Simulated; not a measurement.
## C$_{4}$H$_{6}$F$_{2}$O: molecular dynamics (part 1 of 2)

C$_{4}$H$_{6}$F$_{2}$O, SMILES FC1COCC1F, computed with RKS r2SCAN-d3bj/def2-SVP.

The geometry comes from this level: PBE0-D4/def2-TZVP.

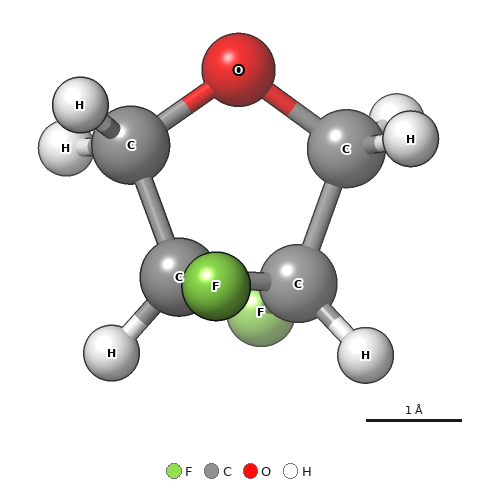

Figure 1. The starting structure (ball-and-stick view, seen at a tilt). Bond lengths as drawn: C–C 1.51 to 1.52 Å, C–F 1.38 Å, C–H 1.09 to 1.10 Å and C–O 1.42 Å.

## Input
```yaml
crystal:
  periodic: [false, false, false]
  atoms:
    - {symbol: F, position_ang: [-0.289126, -1.730353, 0.948177]}
    - {symbol: C, position_ang: [0.000428, -0.377223, 0.986873]}
    - {symbol: C, position_ang: [1.310834, -0.095383, 0.290751]}
    - {symbol: O, position_ang: [1.018108, 0.030544, -1.090237]}
    - {symbol: C, position_ang: [-0.383426, 0.121025, -1.280724]}
    - {symbol: C, position_ang: [-0.992687, 0.338257, 0.084167]}
    - {symbol: F, position_ang: [-0.975704, 1.682226, 0.415511]}
    - {symbol: H, position_ang: [-0.042898, -0.039824, 2.023665]}
    - {symbol: H, position_ang: [1.741501, 0.838603, 0.670782]}
    - {symbol: H, position_ang: [2.024001, -0.908551, 0.445323]}
    - {symbol: H, position_ang: [-0.612919, 0.951168, -1.953008]}
    - {symbol: H, position_ang: [-0.764792, -0.810535, -1.715396]}
    - {symbol: H, position_ang: [-2.012717, -0.034856, 0.188914]}
basis:
  gaussian: {orbitals: def2-SVP}
hamiltonian: {xc: {name: r2SCAN}, dispersion: d3bj}
md: {timestep: 0.5 fs, n_steps: 50, ensemble: nvt_langevin, temperature: 300, initial_velocities: maxwell_boltzmann, friction: 0.01, seed: 396}
```

Launched with:
```bash
dft run in.yaml --threads 4 --pin off --events-out ev --progress --plain --max-ram 11315MiB
```

## Log
```
Warning: the engine holds no damping parameters fitted to this dispersion correction and functional, so the run takes those fitted to r2scan beside the three-body term, which d3bj leaves out (hamiltonian.dispersion, under Limitations)
Functional definition: r2SCAN
  name "r2SCAN"
  cite "Furness, Kaplan, Ning, Perdew & Sun, J. Phys. Chem. Lett. 11, 8208 (2020) doi:10.1021/acs.jpclett.0c02405"
  cite "Furness, Kaplan, Ning, Perdew & Sun, J. Phys. Chem. Lett. 11, 9248 (2020) doi:10.1021/acs.jpclett.0c03077"
  parent r2scan
  parameter k0 = 0.174
  parameter k1 = 0.065
  parameter a1 = 4.9479
  exchange = r2scan_x(k0 = k0, k1 = k1, a1 = a1)
  correlation = r2scan_c
1419 factors; their error is unknown
mean field evaluation 1: about -11706.3990 eV, gradient 4.6e1 eV
mean field evaluation 2: about -11704.6493 eV, gradient 5.5e1 eV
mean field evaluation 4: about -11711.1947 eV, gradient 3.6e0 eV
mean field evaluation 8: about -11711.2295 eV, gradient 5.4e-2 eV
mean field evaluation 16: about -11711.1374 eV, gradient 4.6e-5 eV
mean field -11711.13737380 eV, -430.3763603930 hartree, gradient 3.1e-5 eV, S^2 0.000000; 0 other end points of the search recorded, 0 dependent functions left out
the calculation of the forces begins
reference -11711.13738270 eV, -430.3763607202 hartree; 28, 28 occupied and 100, 100 virtual orbitals, 1419 factors
md step     0: t =     0.00 fs  T =   276.9 K  F+E_penalty+E_count = -11711.21064713 eV  E_kin = 0.465336 eV  (28 SCF iters)
these checks for a lower state are left out or cut short: starts, cluster_reference, orbital_swaps, neighbouring_geometries, increment
1419 factors; their error is unknown
mean field -11711.10779934 eV, -430.3752735518 hartree, gradient 6.4e-6 eV, S^2 0.000000; 0 other end points of the search recorded, 0 dependent functions left out
the calculation of the forces begins
reference -11711.10780825 eV, -430.3752738791 hartree; 28, 28 occupied and 100, 100 virtual orbitals, 1419 factors
md step     1: t =     0.50 fs  T =   262.1 K  F+E_penalty+E_count = -11711.18110243 eV  E_kin = 0.440466 eV  (31 SCF iters)
[... from here on the SCF iterations and repeated set-up lines of each step are left out, up to the last step ...]
md step     2: t =     1.00 fs  T =   235.8 K  F+E_penalty+E_count = -11711.12685507 eV  E_kin = 0.396150 eV  (31 SCF iters)
md step     3: t =     1.50 fs  T =   184.8 K  F+E_penalty+E_count = -11711.06624909 eV  E_kin = 0.310586 eV  (32 SCF iters)
md step     4: t =     2.00 fs  T =   155.4 K  F+E_penalty+E_count = -11711.02273472 eV  E_kin = 0.261125 eV  (32 SCF iters)
md step     5: t =     2.50 fs  T =   138.0 K  F+E_penalty+E_count = -11711.00628396 eV  E_kin = 0.231904 eV  (32 SCF iters)
md step     6: t =     3.00 fs  T =   149.1 K  F+E_penalty+E_count = -11711.01117925 eV  E_kin = 0.250613 eV  (32 SCF iters)
md step     7: t =     3.50 fs  T =   155.4 K  F+E_penalty+E_count = -11711.02653071 eV  E_kin = 0.261191 eV  (32 SCF iters)
md step     8: t =     4.00 fs  T =   164.0 K  F+E_penalty+E_count = -11711.03735112 eV  E_kin = 0.275523 eV  (32 SCF iters)
md step     9: t =     4.50 fs  T =   147.6 K  F+E_penalty+E_count = -11711.03336489 eV  E_kin = 0.247981 eV  (32 SCF iters)
md step    10: t =     5.00 fs  T =   131.8 K  F+E_penalty+E_count = -11711.01535479 eV  E_kin = 0.221429 eV  (32 SCF iters)
md step    11: t =     5.50 fs  T =   130.2 K  F+E_penalty+E_count = -11710.98479278 eV  E_kin = 0.218792 eV  (32 SCF iters)
md step    12: t =     6.00 fs  T =   114.3 K  F+E_penalty+E_count = -11710.94622139 eV  E_kin = 0.192034 eV  (32 SCF iters)
md step    13: t =     6.50 fs  T =    95.0 K  F+E_penalty+E_count = -11710.91135675 eV  E_kin = 0.159648 eV  (32 SCF iters)
md step    14: t =     7.00 fs  T =    80.5 K  F+E_penalty+E_count = -11710.88940029 eV  E_kin = 0.135210 eV  (32 SCF iters)
md step    15: t =     7.50 fs  T =    81.4 K  F+E_penalty+E_count = -11710.88498432 eV  E_kin = 0.136807 eV  (32 SCF iters)
md step    16: t =     8.00 fs  T =    88.3 K  F+E_penalty+E_count = -11710.89979345 eV  E_kin = 0.148371 eV  (32 SCF iters)
md step    17: t =     8.50 fs  T =   100.7 K  F+E_penalty+E_count = -11710.93291143 eV  E_kin = 0.169227 eV  (49 SCF iters)
md step    18: t =     9.00 fs  T =   130.5 K  F+E_penalty+E_count = -11710.97940114 eV  E_kin = 0.219230 eV  (32 SCF iters)
md step    19: t =     9.50 fs  T =   158.0 K  F+E_penalty+E_count = -11711.03026195 eV  E_kin = 0.265502 eV  (31 SCF iters)
md step    20: t =    10.00 fs  T =   193.8 K  F+E_penalty+E_count = -11711.07479284 eV  E_kin = 0.325707 eV  (31 SCF iters)
md step    21: t =    10.50 fs  T =   201.0 K  F+E_penalty+E_count = -11711.10196146 eV  E_kin = 0.337759 eV  (31 SCF iters)
md step    22: t =    11.00 fs  T =   209.2 K  F+E_penalty+E_count = -11711.10562310 eV  E_kin = 0.351539 eV  (31 SCF iters)
md step    23: t =    11.50 fs  T =   210.2 K  F+E_penalty+E_count = -11711.08581235 eV  E_kin = 0.353192 eV  (31 SCF iters)
md step    24: t =    12.00 fs  T =   183.9 K  F+E_penalty+E_count = -11711.05347459 eV  E_kin = 0.309014 eV  (31 SCF iters)
md step    25: t =    12.50 fs  T =   164.3 K  F+E_penalty+E_count = -11711.02590306 eV  E_kin = 0.276153 eV  (30 SCF iters)
md step    26: t =    13.00 fs  T =   149.0 K  F+E_penalty+E_count = -11711.01434525 eV  E_kin = 0.250365 eV  (30 SCF iters)
md step    27: t =    13.50 fs  T =   156.7 K  F+E_penalty+E_count = -11711.02163866 eV  E_kin = 0.263355 eV  (32 SCF iters)
md step    28: t =    14.00 fs  T =   174.4 K  F+E_penalty+E_count = -11711.04245341 eV  E_kin = 0.293019 eV  (31 SCF iters)
md step    29: t =    14.50 fs  T =   177.4 K  F+E_penalty+E_count = -11711.06473790 eV  E_kin = 0.298102 eV  (31 SCF iters)
md step    30: t =    15.00 fs  T =   192.3 K  F+E_penalty+E_count = -11711.07747257 eV  E_kin = 0.323206 eV  (31 SCF iters)
md step    31: t =    15.50 fs  T =   178.2 K  F+E_penalty+E_count = -11711.07420924 eV  E_kin = 0.299437 eV  (31 SCF iters)
md step    32: t =    16.00 fs  T =   155.8 K  F+E_penalty+E_count = -11711.05591519 eV  E_kin = 0.261744 eV  (31 SCF iters)
md step    33: t =    16.50 fs  T =   151.8 K  F+E_penalty+E_count = -11711.02652571 eV  E_kin = 0.255045 eV  (32 SCF iters)
md step    34: t =    17.00 fs  T =   126.2 K  F+E_penalty+E_count = -11710.99152245 eV  E_kin = 0.212037 eV  (31 SCF iters)
md step    35: t =    17.50 fs  T =   111.5 K  F+E_penalty+E_count = -11710.95876695 eV  E_kin = 0.187331 eV  (32 SCF iters)
md step    36: t =    18.00 fs  T =   102.9 K  F+E_penalty+E_count = -11710.93367710 eV  E_kin = 0.172888 eV  (32 SCF iters)
md step    37: t =    18.50 fs  T =    97.5 K  F+E_penalty+E_count = -11710.92161490 eV  E_kin = 0.163754 eV  (32 SCF iters)
md step    38: t =    19.00 fs  T =    93.6 K  F+E_penalty+E_count = -11710.92275399 eV  E_kin = 0.157349 eV  (32 SCF iters)
md step    39: t =    19.50 fs  T =    99.4 K  F+E_penalty+E_count = -11710.93758198 eV  E_kin = 0.167107 eV  (32 SCF iters)
md step    40: t =    20.00 fs  T =   107.5 K  F+E_penalty+E_count = -11710.96348494 eV  E_kin = 0.180640 eV  (32 SCF iters)
md step    41: t =    20.50 fs  T =   133.4 K  F+E_penalty+E_count = -11710.99336007 eV  E_kin = 0.224093 eV  (32 SCF iters)
md step    42: t =    21.00 fs  T =   154.3 K  F+E_penalty+E_count = -11711.01801776 eV  E_kin = 0.259343 eV  (32 SCF iters)
md step    43: t =    21.50 fs  T =   164.6 K  F+E_penalty+E_count = -11711.02922891 eV  E_kin = 0.276518 eV  (31 SCF iters)
md step    44: t =    22.00 fs  T =   165.7 K  F+E_penalty+E_count = -11711.02330054 eV  E_kin = 0.278478 eV  (31 SCF iters)
md step    45: t =    22.50 fs  T =   149.8 K  F+E_penalty+E_count = -11711.00266185 eV  E_kin = 0.251791 eV  (32 SCF iters)
md step    46: t =    23.00 fs  T =   136.1 K  F+E_penalty+E_count = -11710.97653279 eV  E_kin = 0.228728 eV  (32 SCF iters)
md step    47: t =    23.50 fs  T =   134.4 K  F+E_penalty+E_count = -11710.95650532 eV  E_kin = 0.225889 eV  (32 SCF iters)
md step    48: t =    24.00 fs  T =   141.5 K  F+E_penalty+E_count = -11710.95549721 eV  E_kin = 0.237701 eV  (32 SCF iters)
md step    49: t =    24.50 fs  T =   169.1 K  F+E_penalty+E_count = -11710.97541309 eV  E_kin = 0.284182 eV  (49 SCF iters)
these checks for a lower state are left out or cut short: starts, cluster_reference, orbital_swaps, neighbouring_geometries, increment
1419 factors; their error is unknown
mean field evaluation 416: about -11710.9287 eV, gradient 2.2e-4 eV
mean field -11710.92873461 eV, -430.3686930445 hartree, gradient 8.1e-6 eV, S^2 0.000000; 0 other end points of the search recorded, 0 dependent functions left out
the calculation of the forces begins
reference -11710.92874348 eV, -430.3686933703 hartree; 28, 28 occupied and 100, 100 virtual orbitals, 1419 factors
1419 factors; their error is unknown
mean field -11710.92873461 eV, -430.3686930445 hartree, gradient 8.0e-6 eV, S^2 0.000000; 1 other end points of the search recorded, 0 dependent functions left out
the calculation of the forces begins
reference -11710.92874348 eV, -430.3686933703 hartree; 28, 28 occupied and 100, 100 virtual orbitals, 1419 factors
md step    50: t =    25.00 fs  T =   173.0 K  F+E_penalty+E_count = -11711.00175329 eV  E_kin = 0.290763 eV  (49 SCF iters)
```

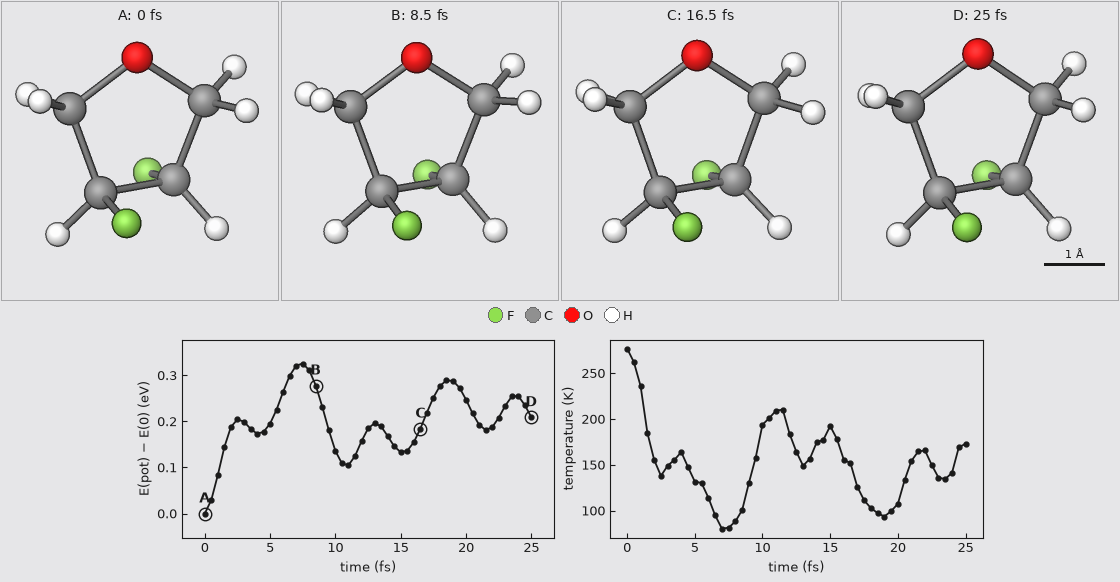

Figure 2. Frames of the molecular dynamics (ball-and-stick, seen at a tilt) above the curves, on which the letters mark them. The trajectory kept here has 51 frames over 25 fs. The temperature starts at 277 K, ranges from 80 to 277 K and averages 145 K over the second half. The potential energy ends 0.209 eV above its first value. After an unweighted best fit of the last frame on the first, the root-mean-square displacement is 0.05 Å, and F7 has moved furthest (0.10 Å).

```
Total energy: -11711.00176216 eV, -430.3713767572 hartree
Atom 0 at    -0.285767    -1.743657     0.970340 Å, force     0.471531     0.760299    -0.016398 eV/Å
Atom 1 at     0.053707    -0.354671     0.993612 Å, force    -1.135901    -1.699168    -0.590209 eV/Å
Atom 2 at     1.331052    -0.100091     0.242669 Å, force    -0.580702    -0.881584    -1.092103 eV/Å
Atom 3 at     1.018537     0.043674    -1.154911 Å, force    -1.399973     0.017349     0.296692 eV/Å
Atom 4 at    -0.436479     0.111060    -1.309133 Å, force     0.803411    -0.121087     1.188943 eV/Å
Atom 5 at    -1.023119     0.317102     0.106750 Å, force     1.378007     0.064609     0.192249 eV/Å
Atom 6 at    -1.050757     1.628765     0.519723 Å, force    -0.015698     0.697259    -0.373649 eV/Å
Atom 7 at     0.031800    -0.039916     2.051295 Å, force     0.026635     0.148916    -0.179494 eV/Å
Atom 8 at     1.698146     0.834601     0.581826 Å, force     0.945782     1.331933     0.664952 eV/Å
Atom 9 at     2.073524    -0.909843     0.342437 Å, force    -0.050849     0.119253     0.266208 eV/Å
Atom 10 at    -0.705968     0.897561    -2.026111 Å, force     0.000936     0.094075     0.022870 eV/Å
Atom 11 at    -0.805610    -0.864837    -1.643608 Å, force    -0.095299    -0.227258    -0.316485 eV/Å
Atom 12 at    -2.012989    -0.107365     0.268690 Å, force    -0.347880    -0.304596    -0.063575 eV/Å
Dipole moment:    -0.111188     0.039642     0.120268 e Å
```

## Trajectory as extended XYZ (Å, eV, eV/Å), 16 of the 51 frames kept, from step=0 to step=50
```
13
Properties=species:S:1:pos:R:3:forces:R:3 step=0 time_fs=0.0 energy=-11711.21065 temperature=276.9
F    -0.2891   -1.7304    0.9482   -0.0321  -0.1545  -0.1008
C     0.0004   -0.3772    0.9869   -0.0143  -0.1638  -0.1466
C     1.3108   -0.0954    0.2908   -0.1173   0.0784  -0.1428
O     1.0181    0.0305   -1.0902    0.0645   0.0019  -0.0692
C    -0.3834    0.1210   -1.2807    0.1533  -0.0776   0.1043
C    -0.9927    0.3383    0.0842    0.1423   0.1682   0.0093
F    -0.9757    1.6822    0.4155    0.0979   0.1568   0.0302
H    -0.0429   -0.0398    2.0237   -0.0358   0.1585   0.3526
H     1.7415    0.8386    0.6708    0.1468   0.2845   0.1569
H     2.0240   -0.9086    0.4453    0.2147  -0.2445   0.0952
H    -0.6129    0.9512   -1.9530   -0.1178   0.2481  -0.1990
H    -0.7648   -0.8105   -1.7154   -0.1581  -0.2846  -0.1451
H    -2.0127   -0.0349    0.1889   -0.3440  -0.1712   0.0551
13
Properties=species:S:1:pos:R:3:forces:R:3 step=3 time_fs=1.5 energy=-11711.06625 temperature=184.8
F    -0.2898   -1.7278    0.9550    0.0077  -0.4626  -0.3742
C    -0.0005   -0.3802    0.9820    0.1644  -0.0221   0.2962
C     1.3151   -0.0876    0.2888   -1.4084  -1.8335  -1.0272
O     1.0120    0.0349   -1.0942    0.2849  -0.1362  -0.1568
C    -0.3788    0.1139   -1.2791   -0.1176   0.8807  -0.2990
C    -0.9848    0.3324    0.0868    0.0780   0.6144  -0.1961
F    -0.9804    1.6851    0.4219    0.1632  -0.1495  -0.0249
H    -0.0652   -0.0878    2.0311    0.0817   0.4725   0.2905
H     1.7454    0.7973    0.6058    1.0874   2.3663   1.1450
H     2.0039   -0.9060    0.4281    0.5589  -0.6153   0.1984
H    -0.6055    0.9659   -1.9643   -0.0748  -0.3454   0.2650
H    -0.7767   -0.8053   -1.7098   -0.1708  -0.5045  -0.2586
H    -1.9970   -0.0391    0.1765   -0.6545  -0.2649   0.1419
13
Properties=species:S:1:pos:R:3:forces:R:3 step=7 time_fs=3.5 energy=-11711.02653 temperature=155.4
F    -0.2942   -1.7255    0.9631    0.0574  -0.7852  -0.6754
C    -0.0020   -0.3834    0.9755    0.2996   0.1996   1.1536
C     1.3148   -0.0838    0.2823   -0.8019  -1.1158  -0.7689
O     1.0048    0.0403   -1.0983    0.5870  -0.3152  -0.2527
C    -0.3727    0.1087   -1.2796   -0.6078   1.1385  -0.6085
C    -0.9751    0.3280    0.0897   -0.5833   0.8061  -0.3893
F    -0.9866    1.6875    0.4325    0.2242  -0.4565  -0.1179
H    -0.0876   -0.1337    2.0453    0.2384   0.7223  -0.1036
H     1.7797    0.8255    0.5547    0.6064   1.3987   1.0689
H     1.9969   -0.9122    0.4131    0.5497  -0.5270   0.2151
H    -0.6030    0.9730   -1.9678   -0.0669  -0.6157   0.4480
H    -0.7857   -0.8117   -1.7149   -0.0469  -0.3029  -0.1469
H    -1.9915   -0.0532    0.1648   -0.4558  -0.1469   0.1776
```

Cost: the run behind this (13 atoms in its input) took 1.9 min (wall time) on 4 threads of Intel Xeon Platinum 8259CL. The host was shared with other jobs. The program was a development build.
